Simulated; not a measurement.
## Charge state −1 of Lu_Sr-I_O in SrO (Fm-3m)

How does the lattice of SrO (Fm-3m) respond to Lu_Sr-I_O at charge −1, and which states lie at the filling edge? The model is a cell of 54 host atoms with 1 Sr and 1 O taken out and 1 Lu and 1 I put in.

Calculated with an electronic-structure code; plane-wave PAW DFT, r2SCAN; relaxation and single points of a defect supercell at fixed charge in a uniform background.

## (1) The starting structure

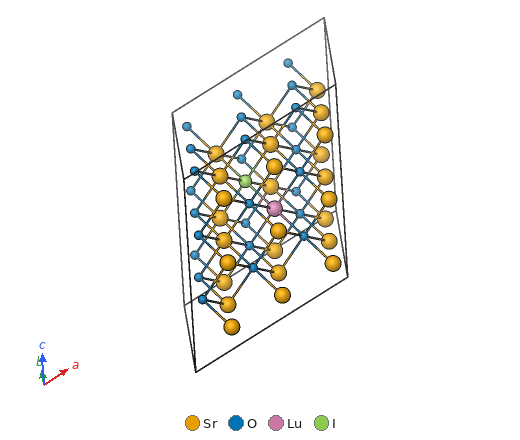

The starting structure, seen slightly off an axis (strontium orange, oxygen blue, lutetium pink, iodine green).

The cell holds 54 atoms: 26 Sr, 26 O, 1 Lu and 1 I. Cell: a = 10.947 Å, b = 10.947 Å, c = 10.947 Å, α = 60.0°, β = 60.0°, γ = 60.0°. It derives from SrO (space group Fm-3m). Nearest the centre at fractional (0.417, 0.583, 0.583): Lu27 at 1.29 Å, I36 at 1.29 Å, O34 at 2.88 Å, O30 at 2.88 Å, Sr15 at 2.88 Å, Sr11 at 2.88 Å, O52 at 2.88 Å, O48 at 2.88 Å. The cell carries charge −1.

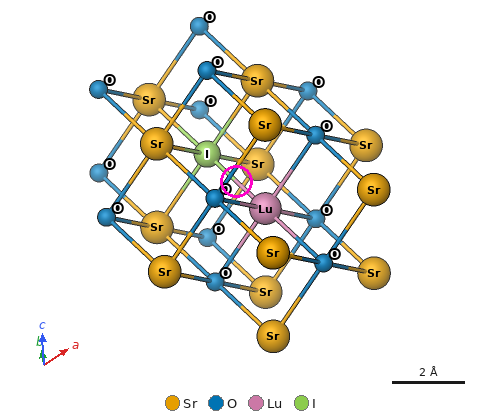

The atoms within 5 Å of the centre. A ring marks the centre wherever it is empty.

As a file:

```xyz
54
Lattice="0.0000 7.7404 7.7404 7.7404 0.0000 7.7404 7.7404 7.7404 0.0000" Properties=species:S:1:pos:R:3 pbc="T T T"
Sr    2.5801    2.5801    2.5801
O     0.0000    0.0000    0.0000
Sr    5.1603    5.1603    2.5801
O     2.5801    2.5801    0.0000
Sr    7.7404    7.7404    2.5801
O     5.1603    5.1603    0.0000
Sr    5.1603    2.5801    5.1603
O     2.5801    0.0000    2.5801
Sr    7.7404    5.1603    5.1603
O     5.1603    2.5801    2.5801
Sr   10.3205    7.7404    5.1603
O     7.7404    5.1603    2.5801
Sr    7.7404    2.5801    7.7404
O     5.1603    0.0000    5.1603
Sr   10.3205    5.1603    7.7404
O     7.7404    2.5801    5.1603
Sr   12.9007    7.7404    7.7404
O    10.3205    5.1603    5.1603
Sr    2.5801    5.1603    5.1603
O     0.0000    2.5801    2.5801
Sr    5.1603    7.7404    5.1603
O     2.5801    5.1603    2.5801
Sr    7.7404   10.3205    5.1603
O     5.1603    7.7404    2.5801
Sr    5.1603    5.1603    7.7404
O     2.5801    2.5801    5.1603
Lu    7.7404    7.7404    7.7404
O     5.1603    5.1603    5.1603
Sr   10.3205   10.3205    7.7404
O     7.7404    7.7404    5.1603
Sr    7.7404    5.1603   10.3205
O     5.1603    2.5801    7.7404
Sr   10.3205    7.7404   10.3205
O     7.7404    5.1603    7.7404
Sr   12.9007   10.3205   10.3205
I    10.3205    7.7404    7.7404
Sr    2.5801    7.7404    7.7404
O     0.0000    5.1603    5.1603
Sr    5.1603   10.3205    7.7404
O     2.5801    7.7404    5.1603
Sr    7.7404   12.9007    7.7404
O     5.1603   10.3205    5.1603
Sr    5.1603    7.7404   10.3205
O     2.5801    5.1603    7.7404
Sr    7.7404   10.3205   10.3205
O     5.1603    7.7404    7.7404
Sr   10.3205   12.9007   10.3205
O     7.7404   10.3205    7.7404
Sr    7.7404    7.7404   12.9007
O     5.1603    5.1603   10.3205
Sr   10.3205   10.3205   12.9007
O     7.7404    7.7404   10.3205
Sr   12.9007   12.9007   12.9007
O    10.3205   10.3205   10.3205
```

The host's dielectric constants go in as inputs: 3.86 for the electrons alone, 21.43 with the ions, computed on the host (DFPT, PBEsol, on the r2SCAN cell), and a cell off the functional's own equilibrium shifts the ionic part.

The cell's shortest repeat is 10.9 Å.

The run is spin-polarised, with the moment locked to 1 μB.

## (2) Geometry, r2SCAN

Each atom starts 0.05 Å or so off its site in a random direction: a symmetric start keeps its symmetry, and would miss off-centre moves and Jahn–Teller distortions. Forces are taken at one point at (¼, ¼, ¼). The cell holds 1 electron more than the neutral one, with a uniform background that keeps it neutral on the whole. The electron count is odd, so at least one spin is unpaired; this run locks the moment at 1 μB.

qm1_M1.relax/input.yaml reads:

```yaml
crystal:
  lattice:
    - [0.0, 2.58013597, 2.58013597]
    - [2.58013597, 0.0, 2.58013597]
    - [2.58013597, 2.58013597, 0.0]
  atoms:
    - { symbol: Sr, position: [0.5, 0.5, 0.5] }
    - { symbol: O, position: [0.0, 0.0, 0.0] }
  supercell: [3, 3, 3]
  defects:
    - { substitution: { at: 26, symbol: Lu } }
    - { substitution: { at: 35, symbol: I } }
total_charge: -1
basis:
  ecutwfc: 500
  xc_grid: 2
hamiltonian:
  xc: r2scan
  pseudopotentials: { kind: paw, paw: { folder: soft_1 } }
kpoints:
  mp_grid: { grid: [1, 1, 1], shift: [0.25, 0.25, 0.25] }
magnetization:
  spin_polarized: true
  initial_magnetization: 1
  spin_locking: { lock_magnetization: hard }
scf:
  occupations: { method: fixed }
  max_iter: 60
output:
  forces: true
  charged_corrections:
    epsilon: 3.86
    static_epsilon: 21.43
    defect_position: [0.416667, 0.583333, 0.583333]
relax:
  f_tol: 0.02
  max_steps: 80
  random_displacement: { amplitude: 0.05, seed: 6292 }
checkpoint:
  write: "../qm1_M1.relax.run"
  compress: false
  write_wavefunctions: true
  write_every: 100000
```

On the command line:

```sh
$ dft run input.yaml --threads 4 --pin off --max-ram 15073MiB --backend cpu --events-out ev --progress --plain --runs-dir out
```

Numbers of over 12 decimals in the logs are rounded to 6 here.

Output:

```text
[... repeated set-up lines and file paths are left out, and long positions are rounded to six places ...]
Warning: This run holds its total moment fixed (magnetization.spin_locking.lock_magnetization: hard) and mixes its density by anderson or broyden (scf.mixing.algorithm, typed or taken by auto). [...]
Engine: dft, aarch64-unknown-linux-gnu
Pseudopotentials: kind: paw
Pseudopotential: Sr, paw, valence charge 10, recommended cutoff 500 eV (meta_gga), soft_1/Sr.paw
Pseudopotential: O, paw, valence charge 6, recommended cutoff 500 eV (meta_gga), soft_1/O.paw
Pseudopotential: Lu, paw, valence charge 25, recommended cutoff 500 eV (meta_gga), soft_1/Lu.paw
Pseudopotential: I, paw, valence charge 17, recommended cutoff 500 eV (meta_gga), soft_1/I.paw
Functional definition: r2SCAN
  parameter k0 = 0.174
  parameter k1 = 0.065
  parameter a1 = 4.9479
  exchange = r2scan_x(k0 = k0, k1 = k1, a1 = a1)
  correlation = r2scan_c
Crystal: 54 atoms, lattice volume = 927.516 Å³
Basis set: ecut = 500 eV, 23505 PW (Γ), exchange–correlation on 160×160×160 points (8 copies of the dense FFT grid, shifted against one another)
Bands: 284, of which v1, the nominal top of the filled ones, is band 230 counted from 1 (229 counted from 0)
Symmetry: 1 space group operations
k-points: 1
Non-local potential: Sr, projectors of the file, l = 0: 3, l = 1: 2, l = 2: 2
Non-local potential: O, projectors of the file, l = 0: 2, l = 1: 2, l = 2: 1
Non-local potential: Lu, projectors of the file, l = 0: 3, l = 1: 2, l = 2: 2, l = 3: 3
Non-local potential: I, projectors of the file, l = 0: 2, l = 1: 2, l = 2: 2, l = 3: 1
PAW form: soft (Blöchl's): semilocal exchange-correlation on the pseudo side does not see the compensation charge
PAW frozen core: Sr, regenerated for the run's functional (the file was generated under x = pbe(κ = 0.804, μ = 0.219515), c = pbe(β = 0.066725))
PAW frozen core: O, regenerated for the run's functional (the file was generated under x = pbe(κ = 0.804, μ = 0.219515), c = pbe(β = 0.066725))
PAW frozen core: Lu, regenerated for the run's functional (the file was generated under x = pbe(κ = 0.804, μ = 0.219515), c = pbe(β = 0.066725))
PAW frozen core: I, regenerated for the run's functional (the file was generated under x = pbe(κ = 0.804, μ = 0.219515), c = pbe(β = 0.066725))
PAW one-centre angular grid: Sr, 302 points (default); XC on 160 Gauss nodes
PAW one-centre angular grid: O, 302 points (default); XC on 160 Gauss nodes
PAW one-centre angular grid: Lu, 974 points (default); XC on 160 Gauss nodes
PAW one-centre angular grid: I, 590 points (default); XC on 160 Gauss nodes
Initial density: superposition of atomic densities (chi_scale 0.1, normalization cell, long waves kept (reshape's long-wave potential 0.07 eV rms))
Starting moments: Σ|m| = 1 μB on 54 of 54 sites
Initial wavefunctions: pseudopotential atomic-orbital guess
Functional: x = r2scan, c = r2scan; τ floored in thin density (d = 2e-4 eV/Å³)
SCF iter   1: F=—  HF=-129559.641525 eV  |F-HF|=—  |Δ(HF+E_count)|=         —  Δρ=4.22e-2 (↑4.22e-2 ↓4.14e-2)  dr2=5.40e1  dr2_τ=5.72e-1  dr2_m=2.91e-2  M=1.000 μB ∫|m|=1.031 μB  β_m=1.20  ethr=3.10e-3  ⟨swp⟩=7.0  Hψ=2323  notcnv=0  defer=97
preconditioner: auto → Resta (q_TF=auto, 2.426 Å⁻¹)  ε∞=3.5  [insulator: Δε(μ)=0.043 eV  Ē_g=15.331 eV  n_scr=228 (ndim 8)  ℏωp=24.0 eV  f_vac=0.000  ε∞_Penn≈3.5]
spin=Collinear: Resta preconditioning applied to the charge; magnetization (m = ρ↑ − ρ↓) channel mixes plain (no charge-response kernel on spin).
SCF iter   2: F=—  HF=-129554.499676 eV  |F-HF|=—  |Δ(HF+E_count)|=    5.14e0  Δρ=1.63e-2 (↑1.63e-2 ↓1.63e-2)  dr2=1.02e1  dr2_τ=2.10e-1  dr2_m=2.32e-3  M=1.000 μB ∫|m|=1.138 μB  β_m=1.20  ethr=3.10e-3  ⟨swp⟩=3.0  Hψ=1094  notcnv=0  defer=104  κ⁻¹=1.0e0(r=1)
SCF iter   3: F=—  HF=-129554.616624 eV  |F-HF|=—  |Δ(HF+E_count)|=   1.17e-1  Δρ=1.03e-2 (↑1.03e-2 ↓1.03e-2)  dr2=4.68e0  dr2_τ=3.39e-2  dr2_m=3.12e-4  M=1.000 μB ∫|m|=1.162 μB  β_m=1.20  ethr=2.22e-3  ⟨swp⟩=3.0  Hψ=785  notcnv=0  defer=104  κ⁻¹=3.0e-2(r=2)
SCF iter   4: F=—  HF=-129555.766646 eV  |F-HF|=—  |Δ(HF+E_count)|=    1.15e0  Δρ=3.96e-3 (↑3.96e-3 ↓3.95e-3)  dr2=6.63e-1  dr2_τ=6.23e-3  dr2_m=1.39e-3  M=1.000 μB ∫|m|=1.311 μB  β_m=1.20  ethr=1.02e-3  ⟨swp⟩=3.0  Hψ=1084  notcnv=0  defer=105  κ⁻¹=8.3e-3(r=3)
SCF iter   5: F=—  HF=-129555.933072 eV  |F-HF|=—  |Δ(HF+E_count)|=   1.66e-1  Δρ=2.28e-3 (↑2.26e-3 ↓2.28e-3)  dr2=1.60e-1  dr2_τ=1.90e-3  dr2_m=1.57e-3  M=1.000 μB ∫|m|=1.615 μB  β_m=1.20  ethr=1.44e-4  ⟨swp⟩=3.5  Hψ=1082  notcnv=0  defer=105  κ⁻¹=9.3e-4(r=4)
SCF iter   6: F=—  HF=-129555.978825 eV  |F-HF|=—  |Δ(HF+E_count)|=   4.58e-2  Δρ=1.10e-3 (↑1.10e-3 ↓1.08e-3)  dr2=4.33e-2  dr2_τ=4.04e-4  dr2_m=3.46e-4  M=1.000 μB ∫|m|=1.937 μB  β_m=1.20  ethr=3.49e-5  ⟨swp⟩=6.0  Hψ=1134  notcnv=0  defer=105  κ⁻¹=2.3e-4(r=5)
SCF iter   7: F=—  HF=-129555.981998 eV  |F-HF|=—  |Δ(HF+E_count)|=   3.17e-3  Δρ=4.51e-4 (↑4.51e-4 ↓4.50e-4)  dr2=7.47e-3  dr2_τ=8.87e-5  dr2_m=3.01e-4  M=1.000 μB ∫|m|=1.915 μB  β_m=1.20  ethr=9.43e-6  ⟨swp⟩=4.5  Hψ=888  notcnv=0  defer=105  κ⁻¹=2.1e-4(r=6)
SCF iter   8: F=—  HF=-129555.987710 eV  |F-HF|=—  |Δ(HF+E_count)|=   5.71e-3  Δρ=2.15e-4 (↑2.14e-4 ↓2.15e-4)  dr2=1.83e-3  dr2_τ=2.12e-5  dr2_m=1.74e-5  M=1.000 μB ∫|m|=1.849 μB  β_m=1.20  ethr=1.63e-6  ⟨swp⟩=4.0  Hψ=1265  notcnv=0  defer=105  κ⁻¹=3.1e-5(r=7)
SCF iter   9: F=—  HF=-129555.988241 eV  |F-HF|=—  |Δ(HF+E_count)|=   5.31e-4  Δρ=1.11e-4 (↑1.11e-4 ↓1.11e-4)  dr2=3.96e-4  dr2_τ=5.83e-6  dr2_m=3.69e-6  M=1.000 μB ∫|m|=1.838 μB  β_m=1.20  ethr=3.99e-7  ⟨swp⟩=3.5  Hψ=1030  notcnv=0  defer=105  κ⁻¹=6.9e-6(r=8)
SCF iter  10: F=—  HF=-129555.988444 eV  |F-HF|=—  |Δ(HF+E_count)|=   2.02e-4  Δρ=6.86e-5 (↑6.57e-5 ↓6.86e-5)  dr2=1.18e-4  dr2_τ=1.90e-6  dr2_m=1.14e-6  M=1.000 μB ∫|m|=1.839 μB  β_m=1.20  ethr=8.63e-8  ⟨swp⟩=3.0  Hψ=938  notcnv=0  defer=105  κ⁻¹=1.0e-5(r=8)
SCF iter  11: F=—  HF=-129555.988511 eV  |F-HF|=—  |Δ(HF+E_count)|=   6.76e-5  Δρ=3.89e-5 (↑3.89e-5 ↓3.82e-5)  dr2=4.31e-5  dr2_τ=4.33e-7  dr2_m=7.17e-7  M=1.000 μB ∫|m|=1.842 μB  β_m=1.20  ethr=2.57e-8  ⟨swp⟩=3.0  Hψ=1113  notcnv=0  defer=105  κ⁻¹=3.8e-6(r=8)
SCF iter  12: F=—  HF=-129555.988527 eV  |F-HF|=—  |Δ(HF+E_count)|=   1.60e-5  Δρ=1.82e-5 (↑1.66e-5 ↓1.82e-5)  dr2=1.03e-5  dr2_τ=6.87e-8  dr2_m=2.50e-7  M=1.000 μB ∫|m|=1.843 μB  β_m=1.20  ethr=9.38e-9  ⟨swp⟩=3.5  Hψ=1115  notcnv=0  defer=105  κ⁻¹=6.8e-6(r=8)
[...]
relax step   4: F+E_penalty+E_count = -129561.79047001 eV  Δ(F+E_penalty+E_count) = -2.211e-1 eV  max|allowed force component| = 1.659e0 eV/Å  Δτ_max = 0.1961 Å  (9 SCF iters, dr2 threshold 1.00e-4 eV, accepted)
relax step   5: F+E_penalty+E_count = -129561.88205632 eV  Δ(F+E_penalty+E_count) = -9.159e-2 eV  max|allowed force component| = 7.141e-1 eV/Å  Δτ_max = 0.0967 Å  (7 SCF iters, dr2 threshold 1.00e-4 eV, accepted)
relax step   6: F+E_penalty+E_count = -129561.93126684 eV  Δ(F+E_penalty+E_count) = -4.921e-2 eV  max|allowed force component| = 2.007e-1 eV/Å  Δτ_max = 0.0335 Å  (6 SCF iters, dr2 threshold 9.45e-5 eV, accepted)
relax step   7: F+E_penalty+E_count = -129561.93633111 eV  Δ(F+E_penalty+E_count) = -5.064e-3 eV  max|allowed force component| = 1.073e-1 eV/Å  Δτ_max = 0.0141 Å  (7 SCF iters, dr2 threshold 3.18e-6 eV, accepted)
relax step   8: F+E_penalty+E_count = -129561.93725985 eV  Δ(F+E_penalty+E_count) = -9.287e-4 eV  max|allowed force component| = 1.472e-2 eV/Å  Δτ_max = 0.0035 Å  (6 SCF iters, dr2 threshold 9.09e-7 eV, accepted)
iter 1 solved again at ethr=3.64e-11 eV; its pass at ethr=3.10e-3 eV (dr2=1.67e-7 eV) is discarded
SCF iter   1: F=—  HF=-129561.937260 eV  |F-HF|=—  |Δ(HF+E_count)|=         —  Δρ=2.26e-6 (↑2.24e-6 ↓2.26e-6)  dr2=1.67e-7  dr2_τ=2.54e-9  dr2_m=1.58e-9  M=1.000 μB ∫|m|=1.148 μB  β_m=1.20  ethr=3.64e-11  ⟨swp⟩=2.0  Hψ=1416  notcnv=0  defer=105
SCF iter   2: F=-129561.937260 eV  HF=-129561.937260 eV  |F-HF|=2.03e-8  |Δ(HF+E_count)|=   1.09e-8  Δρ=1.63e-6 (↑1.63e-6 ↓1.62e-6)  dr2=9.58e-8  dr2_τ=1.21e-9  dr2_m=9.43e-11  M=1.000 μB ∫|m|=1.148 μB  ethr=2.18e-11  ⟨swp⟩=2.0  Hψ=1906  notcnv=0
SCF 9 converged in 2 iterations: F = -129561.937260 eV  dr2 = 9.58e-8
relax step   9: F+E_penalty+E_count = -129561.93725986 eV  Δ(F+E_penalty+E_count) = -1.909e-8 eV  max|allowed force component| = 1.470e-2 eV/Å  Δτ_max = 0.0000 Å  (2 SCF iters, accepted)
NSCF: frozen V_eff on 1 k-points
the band table was solved once a step of the walk had ended and its energy, with any forces and stress, was formed, with the checks that follow a solve (2962 applications of the Hamiltonian). They found nothing against the state; [...]
iter 1 solved again at ethr=2.09e-11 eV; its pass at ethr=3.10e-3 eV (dr2=9.57e-8 eV) is discarded
SCF iter   1: F=—  HF=-129561.937260 eV  |F-HF|=—  |Δ(HF+E_count)|=         —  Δρ=1.63e-6 (↑1.63e-6 ↓1.62e-6)  dr2=9.57e-8  dr2_τ=1.21e-9  dr2_m=9.48e-11  M=1.000 μB ∫|m|=1.148 μB  β_m=1.20  ethr=2.09e-11  ⟨swp⟩=2.0  Hψ=1616  notcnv=0
SCF iter   2: F=-129561.937260 eV  HF=-129561.937260 eV  |F-HF|=1.58e-8  |Δ(HF+E_count)|=   1.28e-8  Δρ=1.24e-6 (↑1.24e-6 ↓1.24e-6)  dr2=5.82e-8  dr2_τ=6.91e-10  dr2_m=8.39e-12  M=1.000 μB ∫|m|=1.148 μB  ethr=2.08e-11  ⟨swp⟩=3.5  Hψ=1431  notcnv=0
SCF 10 converged in 2 iterations: F = -129561.937260 eV  dr2 = 5.82e-8
NSCF: frozen V_eff on 1 k-points
the band table was solved once a step of the walk had ended and its energy, with any forces and stress, was formed, with the checks that follow a solve (2005 applications of the Hamiltonian). They found nothing against the state; [...]
SCF converged after 2 iterations
Stability not checked: this state was not tested for a lower state beside it, because the mixer in use, unlike msr1, does not test its closes by its own steps (another_mixer; see scf.mixing.algorithm and scf.lower_state_search)
Magnetization: 1.0000 μB (230.0000 up, 229.0000 down)
Absolute magnetization: 1.1436 μB (∫|ρ↑−ρ↓|, with the PAW one-centre terms)
Spin contamination: 0.0006 ħ² per cell (⟨S²⟩ above its minimum at these occupations)
Per-site moments (μB) at R_I (Å): [(0.00904011, 1.052709), (-0.00206521, 0.980231), (0.00745581, 1.064258), [... 51 left out ...]
Free energy (F): -129561.937260 eV
Harris-Foulkes:  -129561.937260 eV  (|F-HF|=1.58e-8)
Internal energy: -129561.937260 eV  (E = F + TS)
E sigma→0 (E₀):  -129561.937260 eV
Fermi energy:    12.046943 (↑ 12.030673, ↓ 12.046943) eV
--- Per-component energies (eV) ---
  E_band       = -2089.571644
  E_kinetic    = 11168.174336
  E_local      = -34112.593745  (includes V_loc(G=0)·N_el)
  E_nonlocal   = 8177.476674
  E_hartree    = 11094.955500
  E_xc         = -6514.261591
  E_vxc        = -7598.853972  (∫ρ·V_xc dr)
  E_paw        = -87019.731170  (= ΣΔE_a)
  E_vpaw       = -2347.170506  (= ΣTr[D̂ρ^β])
  E_aug_tail   = 0.006234  (compensation charges beyond the density's cutoff)
  E_vtau       = 433.481080  (kinetic-family band-sum trace: ∫τ·v_τ [+ j·A + Jᵃ·Aᵃ] dr)
  E_ewald      = -32352.082282
  E_core_change = -3.881215  (= ΣΔE_core)
  E_smearing   = -0.000000  (= −TS)
  E_closure    = -0.000000  (closes the sum)
  E_deformation_potential = -19.025770  (in the stress; not in F)
  Σ components = -129561.937260   (vs F -129561.937260, Δ=0.00e0)
--- Forces (eV/Å), atoms counted from 1 ---
  atom   1  Sr    -0.00149185     0.00108692     0.00222756
  atom   2  O     -0.00570597    -0.00035988    -0.00068056
  [... 8 atoms left out ...]
  atom  11  Sr     0.00181869    -0.00023140    -0.00034411
  [... 3 atoms left out ...]
  atom  15  Sr    -0.00024352     0.00399903    -0.00220825
  [... 11 atoms left out ...]
  atom  27  Lu     0.01170762     0.00628310    -0.00356936
  [... 1 atom left out ...]
  atom  29  Sr     0.00561846    -0.00184488     0.00314732
  atom  30  O      0.00344702     0.00045760     0.00780381
  [... 2 atoms left out ...]
  atom  33  Sr     0.00660456    -0.00029212     0.00106524
  atom  34  O     -0.00007107    -0.00695092    -0.00181939
  [... 1 atom left out ...]
  atom  36  I      0.00155051     0.00022110     0.00013533
  [... 11 atoms left out ...]
  atom  48  O     -0.00043271    -0.00286217     0.00031889
  [... 3 atoms left out ...]
  atom  52  O     -0.00120569    -0.00038564    -0.00416198
  [... 2 atoms left out ...]
  max |Σ_I F_I| component: 9.28e-4 eV/Å
--- Charged-cell corrections in eV (Makov–Payne, q = -1.000 e, ε = 21.430) ---
  F (periodic)     = -129561.937260  (uncorrected; the corrections below are reported, never added to it)
  E_corr1          = +0.099502  (monopole, q²α_M/2εL)
  F Makov-Payne    = -129561.837758  (F + E_corr1; no measured alignment; for a localised charge, not one spread in a band: unchecked)
  no potential alignment in this run, which stands beside a crystal: run the host's input off dft write-host-input, and read the two finished runs by dft place-levels (neither reads a slab, a wire or a sheet, whose cell leaves a vacuum)
--- Band table (eV) ---
  k-point 0 ↑: bands = ["-46.9285", "-37.3149", "-37.3012", "-37.2881", [... 276 left out ...] "15.9218", "16.0058", "16.1057", "16.1988"]
  k-point 0 ↓: bands = ["-46.9189", "-37.3149", "-37.3020", "-37.2880", [... 276 left out ...] "15.9517", "16.0423", "16.1408", "16.2358"]
--- Relaxed structure (9 steps of the walk, 9 accepted, 0 SCFs on fresh bases) ---
  F+E_penalty+E_count = -129561.93725986 eV   max|allowed force component| = 1.470e-2 eV/Å
  atoms:
    - { symbol: Sr, position: [0.169955, 0.165491, 0.165669] }
    - { symbol: O, position: [-0.005651, 0.005580, 0.005799] }
    [... 8 atoms left out ...]
    - { symbol: Sr, position: [0.146320, 0.479725, 0.855436] }
    [... 3 atoms left out ...]
    - { symbol: Sr, position: [0.146302, 0.855355, 0.479904] }
    [... 11 atoms left out ...]
    - { symbol: Lu, position: [0.520757, 0.479978, 0.479880] }
    [... 1 atom left out ...]
    - { symbol: Sr, position: [0.518970, 0.478518, 0.855579] }
    - { symbol: O, position: [0.352792, 0.346371, 0.645377] }
    [... 2 atoms left out ...]
    - { symbol: Sr, position: [0.518997, 0.855311, 0.478803] }
    - { symbol: O, position: [0.353167, 0.644904, 0.346880] }
    [... 1 atom left out ...]
    - { symbol: I, position: [0.337589, 0.662735, 0.662938] }
    [... 11 atoms left out ...]
    - { symbol: O, position: [0.655389, 0.345816, 0.646058] }
    [... 3 atoms left out ...]
    - { symbol: O, position: [0.655464, 0.645859, 0.345947] }
    [... 2 atoms left out ...]
```

The job ended after 6.7 min (4 threads of Arm Neoverse V2, shared host; peak memory 4.1 GiB; 26 min of CPU time).

(Part 1 of 2 ends here.)

[Logs are printed without paths, hosts, clocks, repeated set-up lines and the standing remarks that a program may print on its own settings, such as how far it seeks lower states.]

[Hosts, paths, dates, database ids (printed as entryN), source tags and the programs' standing remarks are cut or masked in the printed files.]

[A defect's name tells the site on which it was built; relaxed atoms can leave that site.]

[For some hosts the program warned that the k-mesh of the response run may be too coarse for force constants and the static dielectric constant; such warnings are not shown here.]
